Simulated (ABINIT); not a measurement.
# ZrSe2 (P-3m1): a self-consistent loop beyond G0W0, cycle by cycle, part 3 of 3

How far does self-consistency move the gap of ZrSe2 (P-3m1)?

ABINIT 10.8.3; PBE and many-body steps on it, plane waves. Known limits of the many-body steps: not at the basis limit; mesh may overstate the screening; no spin-orbit coupling; coarse k mesh.

So far. Step 10 (evGW, cycle 1): Against G0W0 in ABINIT (3×3×2 mesh, 227 bands, screening to 163.3 eV, Godby-Needs plasmon pole), the gap moves by +0.246 eV. Step 13 (evGW, cycle 2): Against the cycle before, the gap moves by +0.013 eV.

### 15. Screening, 3×3×2 mesh, 227 bands, screening to 163.3 eV

This step: RPA screening on PBE from quasiparticle energies, plane waves, norm-conserving pseudopotentials.

run.abi

```
acell 3*1.0 Angstrom
rprim 
  3.765999999623 0.000000000087 0.000000000000
  -1.882999999887 3.261451670282 0.000000000000
  0.000000000000 0.000000000000 6.150000000000
ntypat 2
znucl 40 34
natom 3
typat 1 2 2
xred 
  -0.000000000000 -0.000000000000 0.000000000000
  0.666666666667 0.333333333333 0.741954167904
  0.333333333333 0.666666666667 0.258045832096
pp_dirpath "pseudos"
pseudos "Zr.upf, Se.upf"
ecut 48
ngkpt 3 3 2
nshiftk 1
shiftk 0 0 0
kptopt 1
chksymbreak 0
istwfk *1
occopt 1
irdwfk 1
optdriver 3
nband 227
ecuteps 6
inclvkb 2
awtr 1
symchi 1
irdqps 1
gwcalctyp 10
nqptdm 5
qptdm 
  0.3333333333 0.0000000000 0.0000000000
  0.3333333333 0.3333333333 0.0000000000
  0.0000000000 0.0000000000 0.5000000000
  0.3333333333 0.0000000000 0.5000000000
  0.3333333333 0.3333333333 0.5000000000
indata_prefix "in"
outdata_prefix "out"
tmpdata_prefix "tmp"
```

mrgscr.stdin

```
2
merged
q0_SCR
out_SCR
1
```

Launch:

```sh
> OMP_NUM_THREADS=1 mpirun -n 8 abinit run.abi > log; mrgscr < mrgscr.stdin
```

Numbers of over 12 decimals in the logs are rounded to 6 here.

What it wrote:

```text
.Version 10.8.3 of ABINIT. v10.8.2 released Aug 2026.

 Symmetries : space group P-3 m 1 (#164); Bravais hP (primitive hexag.)
[... echo of the input left out ...]
== DATASET  1 ==================================================================
-   mpi_nproc: 8, omp_nthreads: 1 (-1 if OMP is not activated)

--- !DatasetInfo
iteration_state: {dtset: 1, }
dimensions: {natom: 3, nkpt: 6, mband: 227, nsppol: 1, nspinor: 1, nspden: 1, mpw: 8104, }
cutoff_energies: {ecut:  48.0, pawecutdg:  -1.0, }
[...]
q-point number  1        q = ( 0.333333, 0.000000, 0.000000) [r.l.u.]
--------------------------------------------------------------------------------
[... chi0 elements left out ...]
  Average fulfillment of the sum rule on Im[epsilon] for q-point    2 :     54.40  [%]

--------------------------------------------------------------------------------
  q-point number  2        q = ( 0.333333, 0.333333, 0.000000) [r.l.u.]
--------------------------------------------------------------------------------
[... chi0 elements left out ...]
  Average fulfillment of the sum rule on Im[epsilon] for q-point    3 :     52.90  [%]

 [... 3 further q-points ...]
```

It took 1.8 min on 8 MPI ranks of Arm Neoverse N1, shared host; peak memory 2.2 GiB; 15 min of CPU time.

Numbers from this step:

```
plasma frequency                    : 33.09 eV
plane waves in the screening matrix : 373
```

This screening reads the quasiparticle levels of the cycle before.

### 16. evGW, cycle 3

This step: evGW on PBE, plane waves, norm-conserving pseudopotentials.

run.abi, as its differences from that of step 15:

```diff
@@ -24,12 +24,10 @@
 irdwfk 1
-optdriver 3
+optdriver 4
 nband 227
-ecuteps 6
-inclvkb 2
-awtr 1
-symchi 1
-irdqps 1
 gwcalctyp 10
-nqptdm 5
-qptdm 
+ecutsigx 48
+symsigma 1
+nkptgw 6
+kptgw 
+  0.0000000000 0.0000000000 0.0000000000
   0.3333333333 0.0000000000 0.0000000000
@@ -39,2 +37,13 @@
   0.3333333333 0.3333333333 0.5000000000
+bdgw 
+  25 35
+  25 35
+  25 35
+  25 35
+  25 35
+  25 35
+ecuteps 6
+irdscr 1
+ppmodel 1
+irdqps 1
 indata_prefix "in"
```

Launch:

```sh
> OMP_NUM_THREADS=1 mpirun -n 8 abinit run.abi > log
```

What it wrote:

```text
.Version 10.8.3 of ABINIT. v10.8.2 released Aug 2026.

 Symmetries : space group P-3 m 1 (#164); Bravais hP (primitive hexag.)
[... echo of the input left out ...]
== DATASET  1 ==================================================================
-   mpi_nproc: 8, omp_nthreads: 1 (-1 if OMP is not activated)

--- !DatasetInfo
iteration_state: {dtset: 1, }
dimensions: {natom: 3, nkpt: 6, mband: 227, nsppol: 1, nspinor: 1, nspden: 1, mpw: 8104, }
cutoff_energies: {ecut:  48.0, pawecutdg:  -1.0, }
[...]
.  kptgw no:  4; Maximum DeltaE = (   0.000  -0.000) for band index: 10
.  kptgw no:  5; Maximum DeltaE = (  -0.001  -0.000) for band index:  1
.  kptgw no:  6; Maximum DeltaE = (  -0.001   0.002) for band index:  1

== END DATASET(S) ==============================================================
================================================================================

 -outvars: echo values of variables after computation  --------
           etotal      0.0000000000E+00
            nband         227
             nkpt           6
          spgroup         164
 [... the other variables as echoed above ...]

 Calculation completed.
```

Wall time 3.6 min (8 MPI ranks); peak memory 3.1 GiB.

Numbers from this step:

```
quasiparticle gap on the mesh                         : 1.305 eV
gap of the density functional on the mesh             : 0.4748 eV
k of the valence top                                  : 0, 0, 0
k of the conduction bottom                            : 0.3333, 0, 0.5
least direct quasiparticle gap on the computed points : 2.065 eV
```

Against the cycle before, the gap moves by +0.002 eV.

### 17. The runs together

Times are wall times on 8 MPI ranks of Arm Neoverse N1, shared host, good to a factor of about two. A run's time includes the screening step that it read.

```tsv
run	mesh	bands	screening cutoff (eV)	DFT gap (eV)	gap on the mesh (eV)	direct (eV)	ε∞ used	time
G0W0	3×3×2	227	163.3	0.475	1.044	1.750	33.23	3.5 min
evGW0, cycle 1	3×3×2	227	163.3	0.475	1.193	1.946	33.23	6.7 min
evGW0, cycle 2	3×3×2	227	163.3	0.475	1.131	1.861	33.23	6.8 min
evGW0, cycle 3	3×3×2	227	163.3	0.475	1.134	1.867	33.23	6.5 min
evGW, cycle 1	3×3×2	227	163.3	0.475	1.290	2.048	22.48	6 min
evGW, cycle 2	3×3×2	227	163.3	0.475	1.303	2.063	21.17	6.4 min
evGW, cycle 3	3×3×2	227	163.3	0.475	1.305	2.065	21.07	6.2 min
```

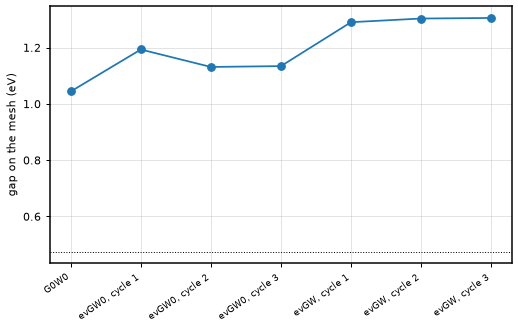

The gap through the cycles; the dotted line is the starting gap.

### 18. What came out

- G0W0: 1.044 eV
- evGW0, cycle 1: 1.193 eV
- evGW0, cycle 2: 1.131 eV
- evGW0, cycle 3: 1.134 eV
- evGW, cycle 1: 1.290 eV
- evGW, cycle 2: 1.303 eV
- evGW, cycle 3: 1.305 eV
- known limits: not at the basis limit; mesh may overstate the screening; no spin-orbit coupling; coarse k mesh

**Reading.** Only the bands that the input lists are updated; the others, empty or deep, keep the functional's energies or take a rigid shift. The evGW loop starts from the last levels of evGW0, so its cycles and time come on top of those. evGW0 ends at 1.13 eV, +0.09 eV from G0W0, after 3 cycles that took 11 min beside the first screening; the last moved the gap by 0.003 eV. evGW ends at 1.30 eV, +0.26 eV from G0W0, after 3 cycles that took 19 min beside the first screening; the last moved the gap by 0.002 eV. The first cycle of evGW0 takes the full correction, without the factor Z, so it overshoots the one-shot value. Against experiment, by evGW, cycle 3: the gap of 1.30 eV lies +0.10 eV from the measured 1.2 eV (indirect, quoted 2022). These are gaps on the mesh, at modest bands and cutoff. The calculation has static nuclei and no excitons; a measured gap holds zero-point and thermal motion, which mostly lowers it. Bands and cutoff are finite, so the gap is not at the basis limit. The miss can reach some tenths of an eV and take either sign; the mesh is an error of its own. A denser mesh or path gives a starting gap of 0.19 eV: the GW mesh misses a band edge, so its gaps are not the fundamental one. The 3×3×2 mesh is coarse for this cell, which bears on the long-range parts of exchange and screening. For the PBE start: The RPA ε∞ on this mesh reaches over 25; with a narrow direct gap a coarse mesh can overstate it, and the correction is then too small. In the updated screening the q = 0 part is built from Kohn-Sham bands under a rigid shift, the other q from the quasiparticle levels. The many-body steps are scalar-relativistic: spin-orbit coupling is not in them.

[Paths, hosts, dates, memory and timing lines, banners, echoed tables and standing remarks are left out of the program output.]

[Logs are printed without paths, hosts, clocks, repeated set-up lines and the standing remarks that a program may print on its own settings, such as how far it seeks lower states.]

[Runs of the session that timed out or met a known fault of the program may be left out.]

[Hosts, paths, dates, database ids (printed as entryN), source tags and the programs' standing remarks are cut or masked in the printed files.]

[G0W0 gaps are taken among the corrected bands and points alone; a level outside them can change the order at an edge.]

[Where the unnamed code stands beside ABINIT at settings called matched, ABINIT's density can come from a denser mesh and the files from another edition; pairs whose starting gaps differed by over 0.03 eV were left out, so agreement reads better than it is.]
